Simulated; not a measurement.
**Sr8Ti7ZnO20: single-point calculation (part 1 of 3)**

Sr8Ti7ZnO20 (defect cell, 36 atoms in the cell), computed with DFT PBE, scalar-relativistic, plane waves, PAW, spin-polarised.

The structure derives from a Materials Project entry.

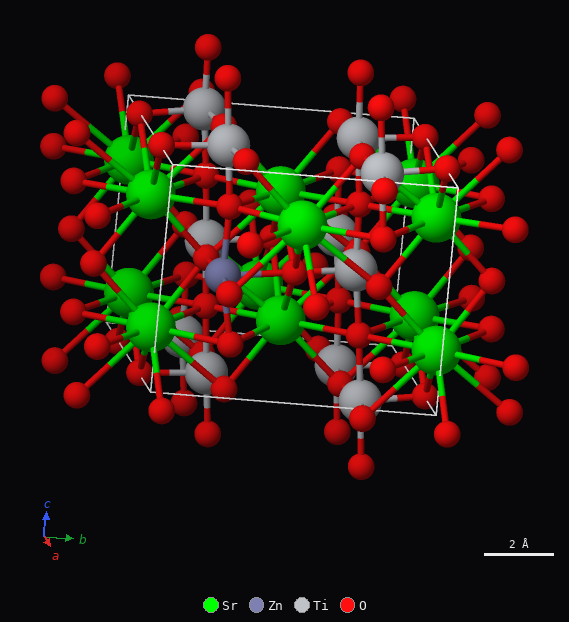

The input geometry (ball-and-stick view of the cell of the calculation, seen at an oblique angle; bonded neighbours outside the cell are drawn too). An atom can appear more than once, as a periodic image.

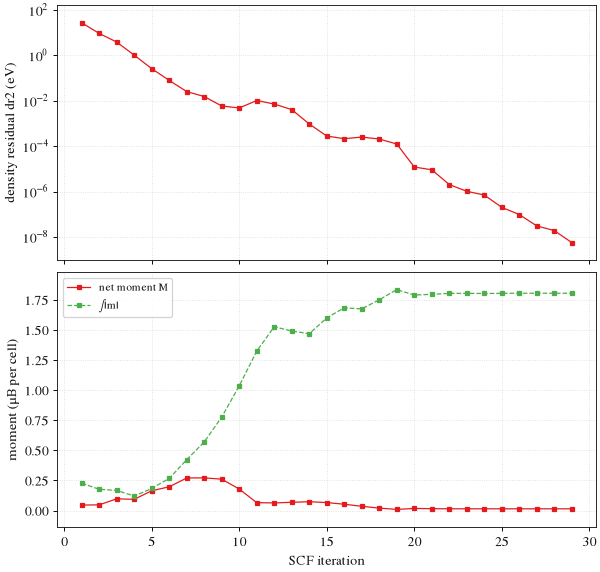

Convergence of the self-consistent field: density residual dr2 and magnetic moment against the SCF iteration. The residual comes down, with one marked jump up, by a factor of about 2, at step 11. The net moment starts and ends at 0.0 μB per cell.

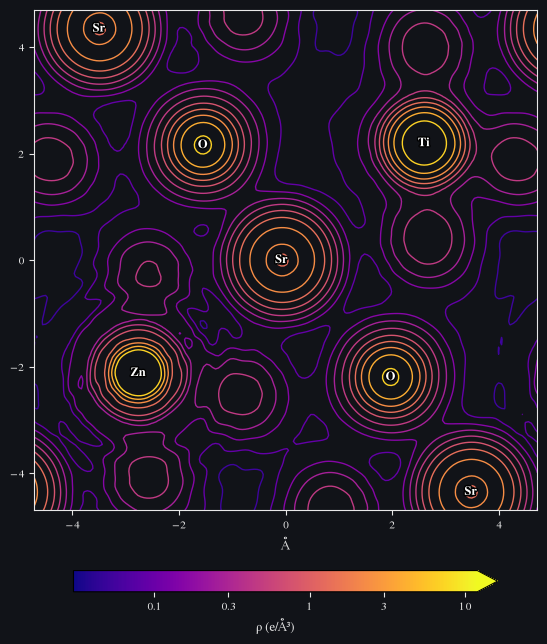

Valence pseudo-density on the (101) plane of the calculation cell. Atoms in the plane: Sr, Zn, Ti and O. Sr–O (2.62 Å): ρ is about 0.19 e/Å³ halfway. Away from the nuclei the density in this plane falls to 0.03 e/Å³ at its lowest. Core electrons are frozen (PAW), so the fields are smoothed inside the atomic spheres.

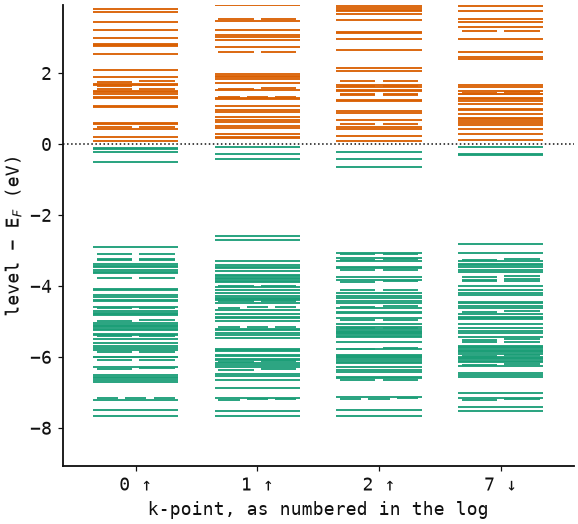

Kohn–Sham levels near the Fermi level (dotted) at the few k-points that the log prints; levels within 0.02 eV of each other stand side by side. The system is metallic on the full mesh.

These pictures come from the run below.

## Input
```yaml
crystal:
  lattice:
    - [0.0, 0.0, -7.880074]
    - [7.81546, 0.0, -3.940037]
    - [0.0, -7.950674, -3.940037]
  atoms:
    - { symbol: Sr, position: [0.6211904349, 0.0013832363, 0.7530643995] }
    - { symbol: Sr, position: [0.1244170077, 0.0013170796, 0.7530644798] }
    - { symbol: Sr, position: [0.6304270134, 0.493188421, 0.2532651104] }
    - { symbol: Sr, position: [0.1231491712, 0.4931881137, 0.2532255436] }
    - { symbol: Sr, position: [0.8744295198, 0.0015048676, 0.2468059511] }
    - { symbol: Sr, position: [0.377316751, 0.0014369703, 0.2468018318] }
    - { symbol: Sr, position: [0.8764127328, 0.4935800458, 0.7460252282] }
    - { symbol: Sr, position: [0.384016184, 0.4935699977, 0.7459879129] }
    - { symbol: Zn, position: [0.8842585759, 0.231913798, 0.4996449231], spin: 0.2 }
    - { symbol: Ti, position: [0.3734801861, 0.2537389033, 0.4992601355], spin: 0.07 }
    - { symbol: Ti, position: [0.873336451, 0.7542929337, -0.0009303423] }
    - { symbol: Ti, position: [0.3759306488, 0.7468469785, 0.0013213289], spin: -0.05 }
    - { symbol: Ti, position: [0.6251054456, 0.2538635173, -0.0040312118] }
    - { symbol: Ti, position: [0.1252567366, 0.2466827492, 0.0028369967] }
    - { symbol: Ti, position: [0.6314822005, 0.7369568159, 0.500150724] }
    - { symbol: Ti, position: [0.125900466, 0.7482885534, 0.4998455282], spin: -0.08 }
    - { symbol: O, position: [0.7393236769, 0.2586977021, 0.762702091], spin: 0.2 }
    - { symbol: O, position: [0.2494786433, 0.2523440949, 0.7486728376] }
    - { symbol: O, position: [0.750351515, 0.7491440456, 0.2502356191] }
    - { symbol: O, position: [0.246792955, 0.7559389985, 0.2504740918] }
    - { symbol: O, position: [0.0014275954, 0.2603277451, 0.2368570382], spin: 0.2 }
    - { symbol: O, position: [0.4983239562, 0.2514074685, 0.251925172] }
    - { symbol: O, position: [-0.0030763539, 0.7571652952, 0.7489934842] }
    - { symbol: O, position: [0.4998832361, 0.7505212135, 0.7497884169] }
    - { symbol: O, position: [0.6319475779, 0.2134752549, 0.5000580708], spin: 0.2 }
    - { symbol: O, position: [0.1547128511, 0.2131376388, 0.5000535609], spin: 0.2 }
    - { symbol: O, position: [0.6407731605, 0.7203999208, -0.0001210678] }
    - { symbol: O, position: [0.1389975237, 0.7203943315, -0.0001610126] }
    - { symbol: O, position: [0.8615953168, 0.2786603121, -0.0004364449] }
    - { symbol: O, position: [0.3602156863, 0.2786571578, -0.0004814701] }
    - { symbol: O, position: [0.8579249488, 0.7834815214, 0.4999045629] }
    - { symbol: O, position: [0.358885379, 0.7832258169, 0.4999024576] }
    - { symbol: O, position: [0.7464101323, -0.0001966852, 0.0073876635] }
    - { symbol: O, position: [0.2528109681, 6.12228e-05, -0.005664121] }
    - { symbol: O, position: [0.7473512446, 0.5049114324, 0.5008048048], spin: 0.2 }
    - { symbol: O, position: [0.2478367721, 0.5038653547, 0.500160164] }
magnetization:
  spin_polarized: true
basis:
  ecutwfc: 420
  fft_grid_basis: typed
kpoints:
  mp_grid: { grid: [2, 2, 2] }
hamiltonian:
  xc: pbe
  pseudopotentials: { kind: paw }
scf:
  occupations: { method: gaussian, width: 0.05 }
output:
  forces: true
  stress: false
  eigenvalues: true
  bader: true
  write_density: true
  volumetric_format: npy
  populations: true
```

Launch command:
```bash
dft run input.yaml --threads 4 --pin off --max-ram 10240MiB --backend cpu --events-out ev --progress --plain --runs-dir out
```

## Output
```
Engine: dft, x86_64-unknown-linux-gnu
Pseudopotentials: kind: paw
Pseudopotential: Sr, paw, valence charge 10, recommended cutoff 420 eV (normal), Sr.paw
Pseudopotential: Zn, paw, valence charge 12, recommended cutoff 420 eV (normal), Zn.paw
Pseudopotential: Ti, paw, valence charge 12, recommended cutoff 420 eV (normal), Ti.paw
Pseudopotential: O, paw, valence charge 6, recommended cutoff 420 eV (normal), O.paw
Functional definition: PBE
  parameter kappa = 0.804
  parameter beta = 0.06672455060314922
  exchange = pbe_x(kappa = kappa, mu = beta*pi^2/3)
  correlation = pbe_c(beta = beta)
Crystal: 36 atoms, lattice volume = 489.653 Å³
Basis set: ecut = 420 eV, 9581 PW (Γ), exchange–correlation on 108×120×120 points (8 copies of the dense FFT grid, shifted against one another)
Bands: 185, of which v1, the nominal top of the filled ones, is band 148 counted from 1 (147 counted from 0)
Symmetry: 1 space group operations
Space group: P1 (ITA 1), of the structure as read, at distance tolerance 7.9e-5 Å
Magnetic group: BNS 1.1 (UNI 1), of the structure as read, at distance tolerance 7.9e-5 Å
k-points: 8
Non-local potential: Sr, projectors of the file, l = 0: 3, l = 1: 2, l = 2: 2
Non-local potential: Zn, projectors of the file, l = 0: 2, l = 1: 2, l = 2: 3, l = 3: 1
Non-local potential: Ti, projectors of the file, l = 0: 3, l = 1: 2, l = 2: 3, l = 3: 1
Non-local potential: O, projectors of the file, l = 0: 2, l = 1: 2, l = 2: 1
PAW form: soft (Blöchl's): semilocal exchange-correlation on the pseudo side does not see the compensation charge
PAW one-centre angular grid: Sr, 110 points (default); XC on 64 Gauss nodes
PAW one-centre angular grid: Zn, 590 points (default); XC on 64 Gauss nodes
PAW one-centre angular grid: Ti, 590 points (default); XC on 64 Gauss nodes
PAW one-centre angular grid: O, 110 points (default); XC on 64 Gauss nodes
Initial density: superposition of atomic densities (chi_scale 0.1, normalization cell, long waves kept (reshape's long-wave potential 0.05 eV rms))
Starting moments: Σ|m| = 1.4 μB on 9 of 36 sites
Initial wavefunctions: pseudopotential atomic-orbital guess
Functional: x = pbe(κ = 0.804, μ = 0.2195149727645171), c = pbe(β = 0.06672455060314922)
```

Run time: the run behind this (36 atoms in its input) needed 2.6 min of wall time on 4 threads of Intel Xeon 6975P-C (Granite Rapids), with a peak memory of 2.8 GiB. The host was shared with other jobs. The program was a development build.
